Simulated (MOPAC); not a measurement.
# AM1 run of C8H18O (2-ethylhexanol)

What is the adiabatic ionisation energy of C8H18O (2-ethylhexanol) at AM1? 

The results are computed with MOPAC 23.2.5.

18 further runs of the same task are left out: 1 that didn't finish, 17 set aside as unsound or not needed.

**Experimental background.**

CRC Handbook of Chemistry and Physics quotes, for the gas at 298.15 K: heat of formation -87.3 kcal/mol.

The results are compared with them further down.

## Step 1: Starting point

C8H18O has 27 atoms, charge 0, and is taken as a singlet. As SMILES, `CCCCC(CC)CO`. All atoms were displaced at random from a relaxed shape. The run starts from this shape.

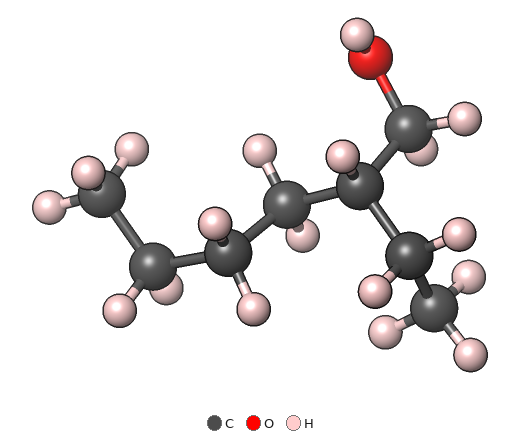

The structure, seen from a chosen angle (carbon dark grey, oxygen red, hydrogen pink).

## Step 2: A structure relaxation at AM1

The input, mol.mop:

```
am1 disp gnorm=0.05 cycles=300 mullik precise threads=1 aux(precision=6)


C     -2.321152 +1    -1.237541 +1    -2.247591 +1
C     -0.800397 +1    -1.018187 +1    -2.353721 +1
C     -0.086226 +1    -1.065513 +1    -1.001089 +1
C     -0.356939 +1     0.177947 +1    -0.145147 +1
C      0.272162 +1     0.105286 +1     1.238435 +1
C      1.804911 +1     0.038979 +1     1.275188 +1
C      2.514103 +1     1.157724 +1     0.547192 +1
C     -0.221286 +1     1.281620 +1     2.068104 +1
O     -1.623468 +1     1.268253 +1     2.266088 +1
H     -2.773277 +1    -0.428789 +1    -1.672884 +1
H     -2.762037 +1    -1.220610 +1    -3.227853 +1
H     -2.522656 +1    -2.164223 +1    -1.781898 +1
H     -0.597179 +1    -0.078801 +1    -2.833673 +1
H     -0.400820 +1    -1.808334 +1    -2.985064 +1
H      0.990392 +1    -1.149282 +1    -1.184839 +1
H     -0.404741 +1    -1.941169 +1    -0.465699 +1
H     -1.432605 +1     0.303476 +1    -0.037221 +1
H      0.010517 +1     1.077284 +1    -0.672230 +1
H     -0.090223 +1    -0.807267 +1     1.733279 +1
H      2.126095 +1    -0.923466 +1     0.805743 +1
H      2.113506 +1     0.010504 +1     2.306298 +1
H      3.594413 +1     1.061087 +1     0.647786 +1
H      2.249794 +1     1.203511 +1    -0.504598 +1
H      2.258979 +1     2.114518 +1     0.973276 +1
H      0.300208 +1     1.303706 +1     3.045180 +1
H     -0.048259 +1     2.237150 +1     1.579623 +1
H     -1.873226 +1     0.451253 +1     2.699381 +1
```

Started as:

```bash
mopac mol.mop
```

mol.out:

```text
MOPAC v23.2.5
AM1 CALCULATION RESULTS
[...]
 *  GNORM      - EXIT WHEN GRADIENT NORM DROPS BELOW 0.050
[...]
           Empirical Formula: C8 H18 O  =    27 atoms
      MOLECULAR POINT GROUP   :   C1
[...]
 CYCLE:     1 TIME:   0.020 TIME LEFT:  2.00D  GRAD.:   169.629 HEAT: -89.24211
[...]
 CYCLE:   176 TIME:   0.008 TIME LEFT:  2.00D  GRAD.:     0.030 HEAT: -100.0852
[...]
     SCF FIELD WAS ACHIEVED
[...]
                              SUM =       -100.08522 KCAL/MOL = FINAL HEAT OF FORMATION
          TOTAL ENERGY            =      -1594.63674 EV
          ELECTRONIC ENERGY       =      -8404.38646 EV
          CORE-CORE REPULSION     =       6809.74972 EV
          COSMO AREA              =        195.18 SQUARE ANGSTROMS
          COSMO VOLUME            =        198.44 CUBIC ANGSTROMS
          GRADIENT NORM           =          0.03002          =       0.00578 PER ATOM
          IONIZATION POTENTIAL    =         10.689611 EV
          HOMO LUMO ENERGIES (EV) =        -10.690  3.435
          NO. OF FILLED LEVELS    =         28
          MOLECULAR WEIGHT        =        130.2296         POINT GROUP:  C1
[...]
                             CARTESIAN COORDINATES
   1    C       -2.345202857    -1.113485068    -2.278682836
   2    C       -0.839118071    -1.161892542    -2.303641998
   3    C       -0.232060967    -1.209468583    -0.916370720
   4    C       -0.277573118     0.137194946    -0.225982453
   5    C        0.326593893     0.093557745     1.169220250
   6    C        1.846989630     0.076636214     1.156799637
   7    C        2.480311031     1.386174246     0.763433476
   8    C       -0.189595949     1.264686411     2.004329530
   9    O       -1.580855034     1.183357966     2.247285880
  10    H       -2.704957753    -0.197089647    -1.751131488
  11    H       -2.748779088    -1.100790938    -3.320048309
  12    H       -2.760188848    -2.006210018    -1.751082502
  13    H       -0.443553286    -0.268322727    -2.855251814
[...]
              NET ATOMIC CHARGES AND DIPOLE CONTRIBUTIONS
  ATOM NO.   TYPE          CHARGE      No. of ELECS.   s-Pop       p-Pop
    1          C          -0.211566        4.2116     1.22432     2.98724
    2          C          -0.157134        4.1571     1.21558     2.94155
    3          C          -0.155703        4.1557     1.21826     2.93744
    4          C          -0.158414        4.1584     1.22002     2.93840
    5          C          -0.138474        4.1385     1.21932     2.91916
    6          C          -0.152641        4.1526     1.21644     2.93620
    7          C          -0.212427        4.2124     1.22403     2.98840
    8          C          -0.021999        4.0220     1.23239     2.78961
    9          O          -0.326455        6.3265     1.87145     4.45500
   10          H           0.076280        0.9237     0.92372
   11          H           0.071073        0.9289     0.92893
   12          H           0.071021        0.9290     0.92898
[...]
 DIPOLE           X         Y         Z       TOTAL
 POINT-CHG.     1.001    -0.420    -0.143     1.095
 HYBRID         0.186    -0.615     0.234     0.684
 SUM            1.188    -1.034     0.091     1.578
[...]
 * JOB ENDED NORMALLY *
[...]
```

It took 2.2 s on 1 thread of AMD EPYC 7R43 (Zen 3), shared host.

Step by step:

```
step  energy from the first frame kept (eV)  largest force (eV/Å)
   0                                 0.0000                2.6519
   8                                -0.4505                0.1749
  16                                -0.4594                0.0769
  24                                -0.4639                0.0870
  32                                -0.4649                0.0138
  40                                -0.4654                0.0164
  48                                -0.4657                0.0104
  56                                -0.4661                0.0059
  64                                -0.4663                0.0086
  72                                -0.4665                0.0047
  80                                -0.4666                0.0101
  88                                -0.4670                0.0158
  96                                -0.4675                0.0102
 104                                -0.4682                0.0118
 112                                -0.4686                0.0145
 120                                -0.4687                0.0046
 128                                -0.4689                0.0142
 136                                -0.4691                0.0120
 144                                -0.4693                0.0044
 152                                -0.4696                0.0362
 160                                -0.4702                0.0075
 168                                -0.4701                0.0263
 175                                -0.4702                0.0007
```

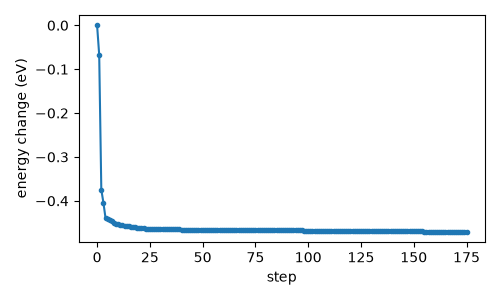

Energy along the run.

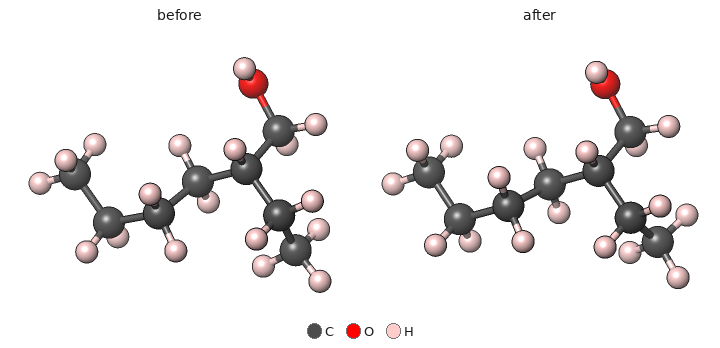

Before and after, at one scale.

After the run. Some bond lengths: C1–C2 1.507 Å, C2–C3 1.515 Å, C3–C4 1.514 Å, C4–C5 1.521 Å, C5–C6 1.521 Å, C6–C7 1.507 Å, C5–C8 1.528 Å, C8–O9 1.415 Å, C1–H10 1.117 Å, C1–H11 1.117 Å, C1–H12 1.117 Å, C2–H13 1.122 Å, C2–H14 1.123 Å, C3–H15 1.122 Å, C3–H16 1.122 Å, C4–H17 1.124 Å. Some angles: C1–C2–C3 112.7°, C2–C3–C4 112.2°, C3–C4–C5 112.4°, C4–C5–C6 113.0°, C4–C5–C8 110.2°, C6–C5–C8 110.5°, C5–C6–C7 114.4°, C5–C8–O9 112.5°, C1–C2–H13 109.6°, C1–C2–H14 109.0°.

## Step 3: The doublet cation: a structure relaxation at AM1

The input, calc.mop:

```
CYCLES=300 DOUBLET GNORM=0.05 DISP UHF CHARGE=1 AM1 AUX(PRECISION=9) THREADS=1
C8H18O optimise

C     -2.345203 +1    -1.113485 +1    -2.278683 +1
C     -0.839118 +1    -1.161893 +1    -2.303642 +1
C     -0.232061 +1    -1.209469 +1    -0.916371 +1
C     -0.277573 +1     0.137195 +1    -0.225982 +1
C      0.326594 +1     0.093558 +1     1.169220 +1
C      1.846990 +1     0.076636 +1     1.156800 +1
C      2.480311 +1     1.386174 +1     0.763433 +1
C     -0.189596 +1     1.264686 +1     2.004330 +1
O     -1.580855 +1     1.183358 +1     2.247286 +1
H     -2.704958 +1    -0.197090 +1    -1.751131 +1
H     -2.748779 +1    -1.100791 +1    -3.320048 +1
H     -2.760189 +1    -2.006210 +1    -1.751083 +1
H     -0.443553 +1    -0.268323 +1    -2.855252 +1
H     -0.511129 +1    -2.072894 +1    -2.872306 +1
H      0.834247 +1    -1.550343 +1    -0.998184 +1
H     -0.776098 +1    -1.969805 +1    -0.295915 +1
H     -1.346754 +1     0.473444 +1    -0.138750 +1
H      0.260400 +1     0.898995 +1    -0.848359 +1
H     -0.017476 +1    -0.860135 +1     1.665729 +1
H      2.190488 +1    -0.726687 +1     0.451708 +1
H      2.208070 +1    -0.207012 +1     2.182118 +1
H      3.590084 +1     1.269967 +1     0.704914 +1
H      2.111508 +1     1.729724 +1    -0.232966 +1
H      2.251852 +1     2.180816 +1     1.514768 +1
H      0.364541 +1     1.310304 +1     2.980646 +1
H     -0.059148 +1     2.235643 +1     1.454758 +1
H     -1.753762 +1     0.324963 +1     2.651218 +1
```

Started as:

```bash
mopac calc.mop
```

calc.out:

```text
MOPAC v23.2.5
AM1 CALCULATION RESULTS
[...]
 *  GNORM      - EXIT WHEN GRADIENT NORM DROPS BELOW 0.050
[...]
           Empirical Formula: C8 H18 O  =    27 atoms
      MOLECULAR POINT GROUP   :   C1
[...]
 CYCLE:     1 TIME:   0.055 TIME LEFT:  2.00D  GRAD.:   112.816 HEAT:  135.8078
[...]
 CYCLE:   174 TIME:   0.008 TIME LEFT:  2.00D  GRAD.:     0.042 HEAT:  121.6660
[...]
     SCF FIELD WAS ACHIEVED
[...]
                              SUM =        121.66601 KCAL/MOL = FINAL HEAT OF FORMATION
          TOTAL ENERGY            =      -1585.02070 EV
          ELECTRONIC ENERGY       =      -8291.10747 EV
          CORE-CORE REPULSION     =       6706.08677 EV
          COSMO AREA              =        198.64 SQUARE ANGSTROMS
          COSMO VOLUME            =        204.31 CUBIC ANGSTROMS
          GRADIENT NORM           =          0.04200          =       0.00808 PER ATOM
          IONIZATION POTENTIAL    =         14.142722 EV
          ALPHA SOMO LUMO (EV)    =        -14.143 -5.770
          BETA  SOMO LUMO (EV)    =        -14.497 -6.751
          NO. OF ALPHA ELECTRONS  =         28
          NO. OF BETA  ELECTRONS  =         27
          MOLECULAR WEIGHT        =        130.2296         POINT GROUP:  C1
[...]
                             CARTESIAN COORDINATES
   1    C       -2.340590234    -1.045076211    -2.248633121
   2    C       -0.838989834    -1.059441228    -2.368302525
   3    C       -0.140431298    -1.228439361    -1.035356526
   4    C       -0.222868089     0.052619986    -0.203689822
   5    C        0.445570249    -0.150827210     1.093000670
   6    C        1.882292376     0.090786076     1.284725694
   7    C        2.467671866     1.264987246     0.542669132
   8    C       -0.386719058     1.482130438     2.202346320
   9    O       -1.660464001     1.133208924     2.307537094
  10    H       -2.691319135    -0.162918411    -1.660236049
  11    H       -2.802277234    -0.989000726    -3.265176579
  12    H       -2.709318478    -1.973183495    -1.748234595
  13    H       -0.487464174    -0.116316159    -2.864460463
[...]
              NET ATOMIC CHARGES AND DIPOLE CONTRIBUTIONS
  ATOM NO.   TYPE          CHARGE      No. of ELECS.   s-Pop       p-Pop
    1          C          -0.219230        4.2192     1.22471     2.99452
    2          C          -0.162743        4.1627     1.21670     2.94604
    3          C          -0.142301        4.1423     1.22410     2.91820
    4          C          -0.216004        4.2160     1.22513     2.99088
    5          C           0.016753        3.9832     1.30054     2.68271
    6          C          -0.209152        4.2092     1.21830     2.99085
    7          C          -0.224451        4.2245     1.22544     2.99901
    8          C           0.027076        3.9729     1.32106     2.65186
    9          O          -0.155868        6.1559     1.84959     4.30627
   10          H           0.064944        0.9351     0.93506
   11          H           0.101678        0.8983     0.89832
   12          H           0.082457        0.9175     0.91754
[...]
 DIPOLE           X         Y         Z       TOTAL
 POINT-CHG.     1.122     2.015     5.749     6.195
 HYBRID         0.058    -0.255     0.928     0.964
 SUM            1.180     1.760     6.678     7.006
[...]
                    (S**2)  =    0.756518
[...]
 * JOB ENDED NORMALLY *
[...]
```

It took 3.6 s on 1 thread of AMD EPYC 7R43 (Zen 3), shared host.

Step by step:

```
step  energy from the first frame kept (eV)  largest force (eV/Å)
   0                                 0.0000                3.1616
   7                                -0.3904                1.2848
  14                                -0.5258                0.5387
  21                                -0.5753                0.1778
  28                                -0.5897                0.1262
  35                                -0.5980                0.0750
  42                                -0.6014                0.0243
  49                                -0.6028                0.0274
  56                                -0.6057                0.0361
  63                                -0.6076                0.0157
  70                                -0.6103                0.0380
  77                                -0.6122                0.0301
  84                                -0.6124                0.0124
  91                                -0.6125                0.0042
  98                                -0.6127                0.0096
 105                                -0.6128                0.0092
 112                                -0.6130                0.0076
 119                                -0.6130                0.0069
 126                                -0.6131                0.0035
 133                                -0.6130                0.0237
 140                                -0.6131                0.0017
 147                                -0.6132                0.0046
 154                                -0.6132                0.0104
 161                                -0.6132                0.0037
 168                                -0.6132                0.0014
 173                                -0.6132                0.0007
```

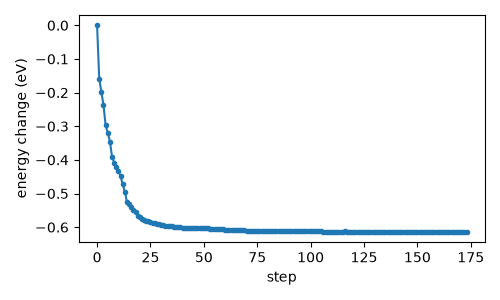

Energy along the run.

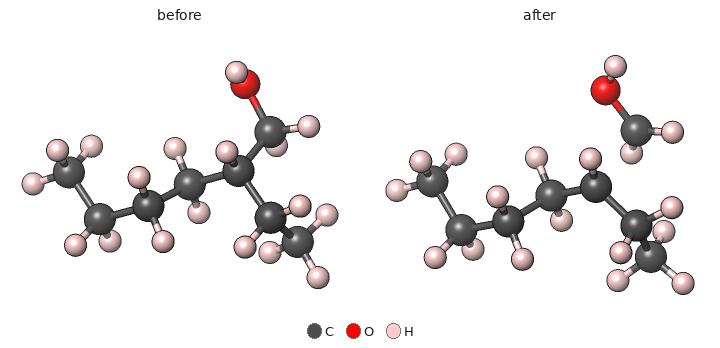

Before and after, at one scale.

After the run. Some bond lengths: C1–C2 1.506 Å, C2–C3 1.514 Å, C3–C4 1.530 Å, C4–C5 1.473 Å, C5–C6 1.469 Å, C6–C7 1.507 Å, C8–O9 1.325 Å, C1–H10 1.117 Å, C1–H11 1.118 Å, C1–H12 1.117 Å, C2–H13 1.122 Å, C2–H14 1.125 Å, C3–H15 1.122 Å, C3–H16 1.121 Å, C4–H17 1.128 Å, C4–H18 1.124 Å. Some angles: C1–C2–C3 113.0°, C2–C3–C4 111.1°, C3–C4–C5 109.8°, C4–C5–C6 122.4°, C5–C6–C7 116.3°, C1–C2–H13 109.8°, C1–C2–H14 109.1°, C3–C2–H13 109.8°, C3–C2–H14 107.9°, C2–C1–H10 111.2°. A long bond or contact: C5–C8 2.142 Å.

## Step 4: Summary of results

At AM1:

```
                                                               quantity            value
                                    run 1, AM1: total energy at the end     -58.60182 Eh
                                              run 1, AM1: dipole moment           1.58 D
                                                run 1, AM1: HOMO energy        -10.69 eV
                                                run 1, AM1: LUMO energy          3.44 eV
                                              run 1, AM1: HOMO–LUMO gap         14.12 eV
                                          run 1, AM1: heat of formation  -100.1 kcal/mol
                                doublet cation: total energy at the end     -58.24844 Eh
                             doublet cation: HOMO energy (over α and β)        -14.14 eV
                             doublet cation: LUMO energy (over α and β)         -6.75 eV
                                      doublet cation: heat of formation   121.7 kcal/mol
                                                   doublet cation: ⟨S²⟩            0.757
adiabatic ionisation energy (to the doublet cation, no zero-point term)         9.616 eV
```

The adiabatic ionisation energy (to the doublet cation, no zero-point term) is 9.62 eV (222 kcal/mol). The second species lost a bond as it relaxed, so this leads to another structure. The optimisation (run 1, AM1) took 175 steps and changed the energy by -0.470 eV. The measured heat of formation at 298 K is -87.3 kcal/mol (CRC Handbook of Chemistry and Physics); the method is off by -12.8 kcal/mol. The optimisation (doublet cation) took 173 steps and changed the energy by -0.613 eV.
